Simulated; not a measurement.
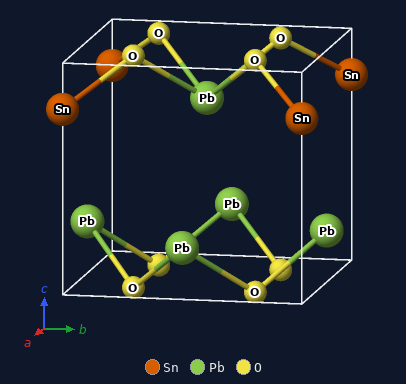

Structure drawing (ball-and-stick), viewed slightly off an axis. One conventional unit cell is framed, with atoms on its boundary repeated. Cell: a = 5.66 Å, b = 5.66 Å, c = 5.46 Å, α = 90.00°, β = 90.00°, γ = 90.00°.

The structure comes from a structure type filled with these elements by a generator (whether the compound takes this form wasn't checked). Earlier steps of the study may have refined or changed the cell and positions. A calculation with the program used it as input.

What structure is drawn here?

It has the composition SnPb3O4. The structure has P4mm (No. 99) symmetry and a primitive tetragonal lattice. Counting shared atoms by their share gives 1 Sn, 3 Pb, 4 O, or 8 atoms. Sn is linked to four O at about 2.2 Å. Each Pb atom is coordinated by four O at about 2.4 Å. Each O has three Pb and one Sn in a distorted tetrahedral arrangement (about 2.4 Å to Pb, 2.2 Å to Sn). The bonds build SnPb3O4 layers parallel to (001).

Electronic-structure method: unnamed code, DFT PBE, scalar-relativistic, plane waves, PAW. Parameters: E_cut = 420 eV, a 6×6×6 mesh of k-points, Gaussian smearing of 0.02 eV, no spin polarisation.

What is the electronic character?

A semiconductor at this level, with a gap of 1.33 eV, direct.

How are the electrons shared out in a Bader analysis?

Sn +1.25 e; Pb +1.17 e; O -1.19 e.

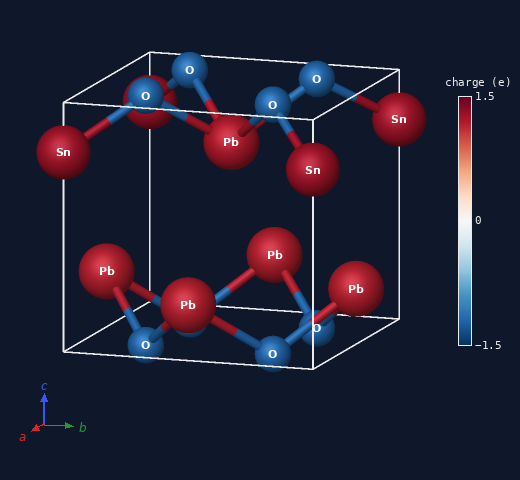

The atoms coloured by those charges. The run's cell of 8 atoms is drawn.

Has the structure come to rest?

Yes. All forces vanish to within 0.01 eV/Å. The pressure is 0.0 GPa, close to zero.

Timing: the PBE single point behind this (8 atoms in its input) took 4.4 min of wall time on one thread of Arm Neoverse V2, with a peak memory of 0.94 GiB. The command was `dft run input.yaml --threads 1 --pin off --max-ram 2560MiB --backend cpu --events-out ev --progress --plain --runs-dir out`. The host was shared, and the program was a development build.
